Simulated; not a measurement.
# Ta2Be: structure types compared, part 2 of 3

2 trial structures of Ta2Be are relaxed, then compared.

DFT PBE, scalar-relativistic, plane waves, PAW.

## 6. Probe: one point at the start (candidate B)

File input.yaml:

```yaml
crystal:
  lattice:
    - [0.0, 2.80147119, 2.80147119]
    - [2.80147119, 0.0, 2.80147119]
    - [2.80147119, 2.80147119, 0.0]
  atoms:
    - { symbol: Ta, position: [0.25, 0.25, 0.25] }
    - { symbol: Ta, position: [0.75, 0.75, 0.75] }
    - { symbol: Be, position: [0.0, 0.0, 0.0] }
basis:
  ecutwfc: 420
kpoints:
  mp_grid: { grid: [6, 6, 6] }
hamiltonian:
  xc: pbe
scf:
  occupations: { method: gaussian, width: 0.1 }
  lower_state_search: "off"
output:
  forces: true
  stress: true
  eigenvalues: true
```

Launch:

```sh
dft run input.yaml --threads 1 --pin off --max-ram 2560MiB --backend cpu --events-out ev --progress --plain --runs-dir out
```

The program printed, cut to the lines that bear on the results:

```text
Warning: RAYON_NUM_THREADS=1 ignored (pool sized by the plan → 1); use --threads N
[...]
Pseudopotentials: kind: paw
Pseudopotential: Ta, paw, valence charge 13, recommended cutoff 420 eV (normal), Ta.paw
Pseudopotential: Be, paw, valence charge 2, recommended cutoff 420 eV (normal), Be.paw
Functional definition: PBE
[...]
Crystal: 3 atoms, lattice volume = 43.973 Å³
[...]
  atom   3  Be    -0.00000000     0.00000000    -0.00000000
[...]
--- Stress (GPa, compression-positive) ---
       18.178248       0.000000       0.000000
       -0.000000      18.178248      -0.000000
       -0.000000       0.000000      18.178248
  P = ⅓ Tr σ = 18.1782 GPa (181.782 kbar)
--- Band table (eV; the first three rows and the last of 16) ---
  k-point 0: bands = ["-50.6852", "-50.4870", "-17.5392", "-17.5392", "-17.5392", "-16.8000", "-16.8000", "-16.8000", "8.1809", "12.8564", "12.8564", "12.8564", "13.9204", "13.9204", "22.0553", "22.0553", "22.0553", "22.6760"]
[...]
```

Wall time 0.83 s (1 thread of Arm Neoverse V2, shared host); peak memory 0.28 GiB.

The probe gives pressure 18.2 GPa, largest force 0.00 eV/Å, gap on this mesh none (metal). With stress or forces this large, a rough relaxation on a coarse mesh goes ahead of the careful one.

## 7. A loose first relaxation (candidate B)

Edit input.yaml of step 6 so:

```diff
@@ -22 +22,6 @@
   eigenvalues: true
+relax:
+  adjacent_minimum: "off"
+  f_tol: 0.04
+  max_steps: 70
+  cell: { stress_tol: 0.4 }
```

Launch:

```sh
dft run input.yaml --threads 1 --pin off --max-ram 2560MiB --backend cpu --events-out ev --progress --plain --runs-dir out
```

The program printed:

```text
Warning: RAYON_NUM_THREADS=1 ignored (pool sized by the plan → 1); use --threads N
[... 9 set-up lines as earlier in the session ...]
Crystal: 3 atoms, lattice volume = 43.973 Å³
Basis set: ecut = 420 eV, 869 PW (Γ), exchange–correlation on 54×54×54 points (8 copies of the dense FFT grid, shifted against one another)
Bands: 18, of which v1, the nominal top of the filled ones, is band 14 counted from 1 (13 counted from 0)
Symmetry: 48 space group operations
Space group: Fm-3m (ITA 225), of the structure as read, at distance tolerance 3.5e-5 Å
k-points: 16 of 216
[... 8 set-up lines as earlier in the session ...]
SCF iter   1: F=—  HF=-19955.997372 eV  |F-HF|=—  |Δ(HF+E_count)|=         —  Δρ=3.54e-3  dr2=4.19e-3  ethr=1.77e-3  ⟨swp⟩=5.6  Hψ=1426  notcnv=0
preconditioner: auto → none  [insulator: Δε(μ)=0.113 eV  Ē_g=5.029 eV  σ=0.100 eV  W_gap=0.55  n_scr=14 (ndim 8)  ℏωp=19.4 eV  f_vac=0.000  D(μ)=1.45/eV (n_scr^D=14)  ε∞_Penn≈15.9]
SCF iter   2: F=—  HF=-19955.996948 eV  |F-HF|=—  |Δ(HF+E_count)|=   4.24e-4  Δρ=1.66e-3  dr2=5.68e-4  ethr=1.50e-5  ⟨swp⟩=2.2  Hψ=520  notcnv=0
SCF iter   3: F=—  HF=-19955.997075 eV  |F-HF|=—  |Δ(HF+E_count)|=   1.27e-4  Δρ=3.39e-4  dr2=2.66e-5  ethr=2.03e-6  ⟨swp⟩=1.8  Hψ=313  notcnv=0
SCF iter   4: F=—  HF=-19955.997103 eV  |F-HF|=—  |Δ(HF+E_count)|=   2.73e-5  Δρ=5.58e-5  dr2=9.11e-7  ethr=9.52e-8  ⟨swp⟩=2.0  Hψ=378  notcnv=0
iter 5 did not close the SCF: its close was put off for the readings that it lacked (scf_convergence_deferred on its scf_iter line)
SCF iter   5: F=-19955.997103 eV  HF=-19955.997103 eV  |F-HF|=6.29e-8  |Δ(HF+E_count)|=   1.40e-7  Δρ=1.07e-5  dr2=9.64e-8  ethr=3.25e-9  ⟨swp⟩=2.0  Hψ=383  notcnv=0
SCF iter   6: F=-19955.997103 eV  HF=-19955.997103 eV  |F-HF|=2.94e-9  |Δ(HF+E_count)|=   2.65e-8  Δρ=2.78e-6  dr2=4.85e-9  ethr=3.44e-10  ⟨swp⟩=2.8  Hψ=986  notcnv=0
SCF 1 converged in 6 iterations: F = -19955.997103 eV  dr2 = 4.85e-9
relax step   1: F+E_penalty+E_count = -19955.99710263 eV  Δ(F+E_penalty+E_count) = +0.000e0 eV  max|allowed force component| = 1.311e-17 eV/Å  Δτ_max = 0.0000 Å  P = +18.178 GPa  Ω = 43.973 Å³  (6 SCF iters, dr2 threshold 1.00e-7 eV, accepted)
Crystal: 3 atoms, lattice volume = 50.723 Å³
Basis set: ecut = 420 eV, 965 PW (Γ), exchange–correlation on 54×54×54 points (8 copies of the dense FFT grid, shifted against one another)
[... 2 set-up lines as earlier in the session ...]
iter 1 solved again at ethr=4.40e-4 eV; its pass at ethr=3.10e-3 eV (dr2=1.23e-1 eV) is discarded
SCF iter   1: F=—  HF=-19956.217388 eV  |F-HF|=—  |Δ(HF+E_count)|=         —  Δρ=1.06e-2  dr2=1.23e-1  ethr=4.40e-4  ⟨swp⟩=1.0  Hψ=1951  notcnv=0
preconditioner: auto → none  [insulator: Δε(μ)=0.314 eV  Ē_g=4.374 eV  σ=0.100 eV  W_gap=0.77  n_scr=14 (ndim 8)  ℏωp=18.1 eV  f_vac=0.000  D(μ)=1.81/eV (n_scr^D=14)  ε∞_Penn≈18.1]
SCF iter   2: F=—  HF=-19956.178747 eV  |F-HF|=—  |Δ(HF+E_count)|=   3.86e-2  Δρ=3.02e-3  dr2=4.58e-3  ethr=4.39e-4  ⟨swp⟩=2.0  Hψ=438  notcnv=0
SCF iter   3: F=—  HF=-19956.178014 eV  |F-HF|=—  |Δ(HF+E_count)|=   7.33e-4  Δρ=1.20e-3  dr2=4.09e-4  ethr=1.64e-5  ⟨swp⟩=2.0  Hψ=385  notcnv=0
SCF iter   4: F=—  HF=-19956.178142 eV  |F-HF|=—  |Δ(HF+E_count)|=   1.28e-4  Δρ=5.49e-4  dr2=1.07e-4  ethr=1.46e-6  ⟨swp⟩=2.1  Hψ=420  notcnv=0
SCF iter   5: F=—  HF=-19956.178140 eV  |F-HF|=—  |Δ(HF+E_count)|=   1.37e-6  Δρ=1.17e-4  dr2=4.80e-6  ethr=3.83e-7  ⟨swp⟩=2.1  Hψ=377  notcnv=0
SCF iter   6: F=-19956.178141 eV  HF=-19956.178141 eV  |F-HF|=1.02e-8  |Δ(HF+E_count)|=   1.08e-6  Δρ=1.39e-5  dr2=5.58e-8  ethr=1.07e-9  ⟨swp⟩=4.1  Hψ=1427  notcnv=0
SCF 2 converged in 6 iterations: F = -19956.178141 eV  dr2 = 5.58e-8
relax step   2: F+E_penalty+E_count = -19956.17814130 eV  Δ(F+E_penalty+E_count) = -1.810e-1 eV  max|allowed force component| = 3.855e-17 eV/Å  Δτ_max = 0.0000 Å  P = -6.715 GPa  Ω = 50.723 Å³  energy of the carried Pulay correction = -2.114e-3 eV  (6 SCF iters, dr2 threshold 3.00e-7 eV, accepted)
Crystal: 3 atoms, lattice volume = 48.707 Å³
Basis set: ecut = 420 eV, 941 PW (Γ), exchange–correlation on 54×54×54 points (8 copies of the dense FFT grid, shifted against one another)
iter 1 solved again at ethr=3.01e-5 eV; its pass at ethr=3.10e-3 eV (dr2=8.42e-3 eV) is discarded
SCF iter   1: F=—  HF=-19956.230825 eV  |F-HF|=—  |Δ(HF+E_count)|=         —  Δρ=2.90e-3  dr2=8.49e-3  ethr=3.01e-5  ⟨swp⟩=1.3  Hψ=1683  notcnv=0
preconditioner: auto → Kerker (q_TF=auto, 2.488 Å⁻¹)  [metal: Δε(μ)=0.084 eV  Ē_g=4.583 eV  σ=0.100 eV  W_gap=0.43  n_scr=14 (ndim 8)  ℏωp=18.4 eV  f_vac=0.000  D(μ)=1.58/eV (n_scr^D=14)]
SCF iter   2: F=—  HF=-19956.229060 eV  |F-HF|=—  |Δ(HF+E_count)|=   1.77e-3  Δρ=1.69e-3  dr2=2.94e-3  ethr=3.01e-5  ⟨swp⟩=1.4  Hψ=294  notcnv=0
SCF iter   3: F=—  HF=-19956.228135 eV  |F-HF|=—  |Δ(HF+E_count)|=   9.25e-4  Δρ=3.42e-4  dr2=1.23e-4  ethr=1.05e-5  ⟨swp⟩=2.0  Hψ=364  notcnv=0
SCF iter   4: F=—  HF=-19956.228099 eV  |F-HF|=—  |Δ(HF+E_count)|=   3.60e-5  Δρ=8.67e-5  dr2=4.74e-6  ethr=4.38e-7  ⟨swp⟩=2.0  Hψ=374  notcnv=0
SCF iter   5: F=-19956.228099 eV  HF=-19956.228099 eV  |F-HF|=4.60e-8  |Δ(HF+E_count)|=   1.00e-7  Δρ=1.88e-5  dr2=1.73e-7  ethr=1.07e-9  ⟨swp⟩=3.8  Hψ=1154  notcnv=0
SCF 3 converged in 5 iterations: F = -19956.228099 eV  dr2 = 1.73e-7
relax step   3: F+E_penalty+E_count = -19956.22809880 eV  Δ(F+E_penalty+E_count) = -4.996e-2 eV  max|allowed force component| = 2.313e-17 eV/Å  Δτ_max = 0.0000 Å  P = -0.937 GPa  Ω = 48.707 Å³  energy of the carried Pulay correction = -1.514e-3 eV  (5 SCF iters, dr2 threshold 3.00e-7 eV, accepted)
Crystal: 3 atoms, lattice volume = 48.395 Å³
iter 1 solved again at ethr=8.22e-7 eV; its pass at ethr=3.10e-3 eV (dr2=2.30e-4 eV) is discarded
SCF iter   1: F=—  HF=-19956.229115 eV  |F-HF|=—  |Δ(HF+E_count)|=         —  Δρ=4.68e-4  dr2=2.22e-4  ethr=8.22e-7  ⟨swp⟩=2.0  Hψ=1623  notcnv=0
preconditioner: auto → Kerker (q_TF=auto, 2.490 Å⁻¹)  [metal: Δε(μ)=0.087 eV  Ē_g=4.602 eV  σ=0.100 eV  W_gap=0.42  n_scr=14 (ndim 8)  ℏωp=18.5 eV  f_vac=0.000  D(μ)=1.66/eV (n_scr^D=14)]
SCF iter   2: F=—  HF=-19956.229074 eV  |F-HF|=—  |Δ(HF+E_count)|=   4.08e-5  Δρ=2.72e-4  dr2=7.58e-5  ethr=7.92e-7  ⟨swp⟩=1.5  Hψ=298  notcnv=0
SCF iter   3: F=—  HF=-19956.229049 eV  |F-HF|=—  |Δ(HF+E_count)|=   2.47e-5  Δρ=6.13e-5  dr2=4.10e-6  ethr=2.71e-7  ⟨swp⟩=2.0  Hψ=361  notcnv=0
SCF iter   4: F=-19956.229048 eV  HF=-19956.229048 eV  |F-HF|=6.98e-8  |Δ(HF+E_count)|=   1.42e-6  Δρ=1.75e-5  dr2=2.15e-7  ethr=1.07e-9  ⟨swp⟩=3.3  Hψ=1162  notcnv=0
SCF 4 converged in 4 iterations: F = -19956.229048 eV  dr2 = 2.15e-7
relax step   4: F+E_penalty+E_count = -19956.22904800 eV  Δ(F+E_penalty+E_count) = -9.492e-4 eV  max|allowed force component| = 3.084e-17 eV/Å  Δτ_max = 0.0000 Å  P = +0.064 GPa  Ω = 48.395 Å³  energy of the carried Pulay correction = -1.419e-3 eV  (4 SCF iters, dr2 threshold 3.00e-7 eV, accepted)
Basis set: ecut = 420 eV, 941 PW (Γ), exchange–correlation on 60×60×60 points (8 copies of the dense FFT grid, shifted against one another)
[... 1 set-up line as earlier in the session ...]
iter 1 solved again at ethr=9.07e-8 eV; its pass at ethr=3.10e-3 eV (dr2=2.54e-5 eV) is discarded
SCF iter   1: F=—  HF=-19956.230730 eV  |F-HF|=—  |Δ(HF+E_count)|=         —  Δρ=5.26e-4  dr2=4.63e-6  ethr=9.07e-8  ⟨swp⟩=3.1  Hψ=2194  notcnv=0
preconditioner: auto → Kerker (q_TF=auto, 2.490 Å⁻¹)  [metal: Δε(μ)=0.086 eV  Ē_g=4.601 eV  σ=0.100 eV  W_gap=0.41  n_scr=14 (ndim 8)  ℏωp=18.5 eV  f_vac=0.000  D(μ)=1.67/eV (n_scr^D=14)]
SCF iter   2: F=—  HF=-19956.230965 eV  |F-HF|=—  |Δ(HF+E_count)|=   2.35e-4  Δρ=2.68e-4  dr2=1.23e-6  ethr=1.65e-8  ⟨swp⟩=1.0  Hψ=288  notcnv=0
SCF iter   3: F=—  HF=-19956.231055 eV  |F-HF|=—  |Δ(HF+E_count)|=   8.96e-5  Δρ=4.90e-6  dr2=1.03e-8  ethr=4.41e-9  ⟨swp⟩=2.0  Hψ=513  notcnv=0
SCF iter   4: F=—  HF=-19956.231055 eV  |F-HF|=—  |Δ(HF+E_count)|=   2.46e-9  Δρ=2.15e-6  dr2=2.59e-9  ethr=6.86e-12  ⟨swp⟩=4.6  Hψ=987  notcnv=0
SCF iter   5: F=-19956.231055 eV  HF=-19956.231055 eV  |F-HF|=1.09e-11  |Δ(HF+E_count)|=  6.91e-10  Δρ=3.69e-7  dr2=9.00e-11  ethr=6.86e-12  ⟨swp⟩=4.0  Hψ=860  notcnv=0
SCF 5 converged in 5 iterations: F = -19956.231055 eV  dr2 = 9.00e-11
relax step   5: F+E_penalty+E_count = -19956.23105459 eV  Δ(F+E_penalty+E_count) = -2.007e-3 eV  max|allowed force component| = 4.780e-17 eV/Å  Δτ_max = 0.0000 Å  P = +0.108 GPa  Ω = 48.395 Å³  stress off target by 1.08e-1 GPa  SCF on the basis re-selected at this cell (its energy is not comparable with the rows above)  (5 SCF iters)
basis re-selected at this cell: Δ(F+E_penalty+E_count) = -2.007e-3 eV, ΔP = +0.044 GPa vs the last step (what re-selecting the basis moved, of the pressure what is left beyond the Pulay correction that the steps carried, after the strain that the cell walked since its last selection, with what the two solves' SCF thresholds leave and, on support functions, any second-order correction that the steps lacked; it is no measure of the basis error at this ecutwfc). The dense FFT grid was sized anew with the basis: this SCF ran on 30×30×30 points, the steps before it on 27×27×27, so part of this shift can come from that change (see relax.cell in the input reference). This SCF's stress stands 1.08e-1 GPa from its target on what of the cell is left free (relax.cell.stress_tol is 4.00e-1 GPa) and its largest allowed force component is 4.78e-17 eV/Å (relax.f_tol is 4.00e-2 eV/Å): within both
SCF converged after 5 iterations
Free energy (F): -19956.231055 eV
Harris-Foulkes:  -19956.231055 eV  (|F-HF|=1.09e-11)
Internal energy: -19956.222682 eV  (E = F + TS)
E sigma→0 (E₀):  -19956.226868 eV
Entropy (-TS):   -0.008373 eV (-2.791 meV/atom)
Fermi energy:    15.011475 eV
--- Per-component energies (eV) ---
  E_band       = -291.876824
  E_kinetic    = 750.407626
  E_local      = -1416.320218  (includes V_loc(G=0)·N_el)
  E_nonlocal   = 34.982988
  E_hartree    = 496.598275
  E_xc         = -455.293620
  E_vxc        = -427.001284  (∫ρ·V_xc dr)
  E_paw        = -16852.776636  (= ΣΔE_a)
  E_vpaw       = -227.142698  (= ΣTr[D̂ρ^β])
  E_aug_tail   = 0.000278  (compensation charges beyond the density's cutoff)
  E_ewald      = -2513.821375
  E_smearing   = -0.008373  (= −TS)
  E_closure    = 0.000000  (closes the sum)
  Σ components = -19956.231055   (vs F -19956.231055, Δ=0.00e0)
--- Forces (eV/Å), atoms counted from 1 ---
  atom   1  Ta    -0.00000000    -0.00000000    -0.00000000
  atom   2  Ta     0.00000000     0.00000000     0.00000000
  atom   3  Be    -0.00000000     0.00000000    -0.00000000
  max |Σ_I F_I| component: 1.39e-17 eV/Å
--- Stress (GPa, compression-positive) ---
        0.108152       0.000000       0.000000
        0.000000       0.108152       0.000000
        0.000000      -0.000000       0.108152
  P = ⅓ Tr σ = 0.1082 GPa (1.082 kbar)
--- Band table (eV; the first three rows and the last of 16) ---
  k-point 0: bands = ["-52.6611", "-52.5300", "-19.3919", "-19.3919", "-19.3919", "-18.8398", "-18.8398", "-18.8398", "6.8026", "11.5766", "11.5766", "11.5766", "12.5122", "12.5122", "19.7104", "19.7104", "19.7104", "20.7089"]
  k-point 1: bands = ["-52.6522", "-52.5386", "-19.3652", "-19.3585", "-19.3585", "-18.8880", "-18.8806", "-18.8806", "7.2956", "11.5629", "11.8796", "11.8796", "12.8444", "12.8444", "18.5347", "19.0198", "19.0198", "20.0793"]
  k-point 2: bands = ["-52.6279", "-52.5623", "-19.2853", "-19.2647", "-19.2647", "-19.0106", "-18.9890", "-18.9890", "8.6403", "11.4339", "12.6602", "12.6602", "13.8018", "13.8018", "16.7919", "17.4637", "17.4637", "17.8302"]
  k-point 15: bands = ["-52.6056", "-52.5838", "-19.5599", "-19.5111", "-19.3148", "-18.9577", "-18.7561", "-18.7242", "10.6356", "10.6680", "12.2420", "12.8518", "14.0187", "15.0897", "15.1253", "16.8415", "16.9168", "17.5522"]
--- Relaxed structure (4 steps of the walk, 4 accepted, 1 SCFs on fresh bases) ---
  F+E_penalty+E_count = -19956.23105459 eV   max|allowed force component| = 4.780e-17 eV/Å   (the final SCF, on the basis selected at the relaxed cell)
  cell:  # Å, volume = 48.3947 Å³
    - [-4.681373055222824e-34, 2.892383304787611, 2.892383304787611]
    - [2.892383304787611, -8.733786125135098e-34, 2.892383304787611]
    - [2.892383304787611, 2.892383304787611, -5.652678348993545e-34]
  atoms:
    - { symbol: Ta, position: [0.25, 0.25, 0.25] }
    - { symbol: Ta, position: [0.7499999999999998, 0.7499999999999998, 0.7499999999999998] }
    - { symbol: Be, position: [-2.006581822835366e-33, 1.7032546792141732e-33, 1.0272938358548147e-33] }
```

Run time: 4.3 s. Hardware: 1 thread of Arm Neoverse V2, shared host; peak memory 0.3 GiB.

Relaxation path:

| step | energy from step 1 (eV/cell) | largest force component (eV/Å) | pressure (GPa) | volume (Å³) |
| --- | --- | --- | --- | --- |
| 1 | 0.0000 | 0.0000 | 18.18 | 43.97 |
| 2 | -0.1810 | 0.0000 | -6.71 | 50.72 |
| 3 | -0.2310 | 0.0000 | -0.94 | 48.71 |
| 4 | -0.2319 | 0.0000 | 0.06 | 48.39 |
| 5 | -0.2340 | 0.0000 | 0.11 | 48.39 |

Step 1 is the start. Step 5 repeats the geometry before it on a plane-wave basis chosen anew for that cell, so its energy need not be comparable with the rows above.

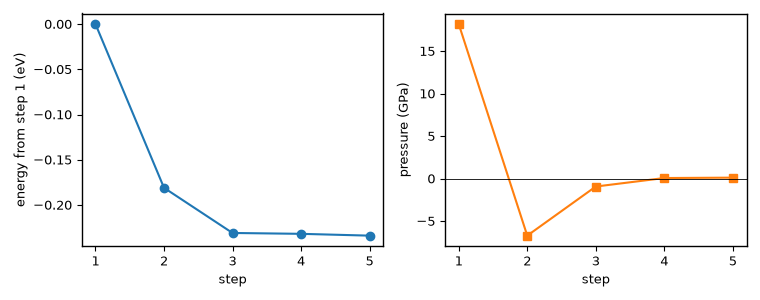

Energy and pressure along the relaxation.

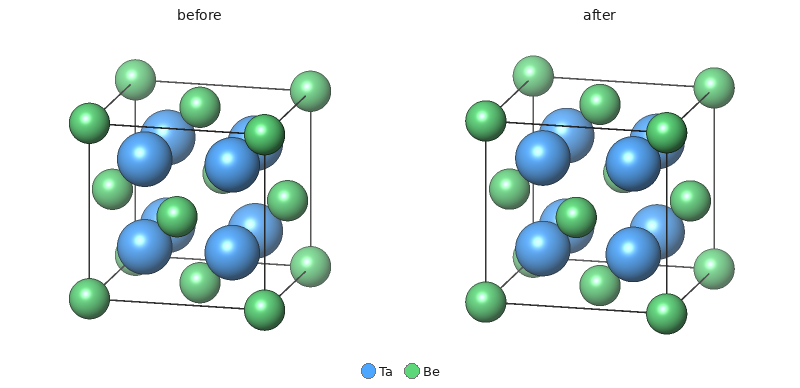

Before and after, at one scale.

Lengths and angles in the start's conventional setting:

|  | before | after | change |
| --- | --- | --- | --- |
| a (Å) | 5.603 | 5.785 | +3.2 % |
| b (Å) | 5.603 | 5.785 | +3.2 % |
| c (Å) | 5.603 | 5.785 | +3.2 % |
| volume (Å³/atom) | 14.66 | 16.13 | +10.1 % |
| shortest distance (Å) | 2.426 | 2.505 | +3.2 % |
| space group (0.01 Å) | Fm-3m | Fm-3m | same |

The run keeps the 48 symmetry operations of the start, so it could not have lowered the symmetry.

[end of part 2 of 3]
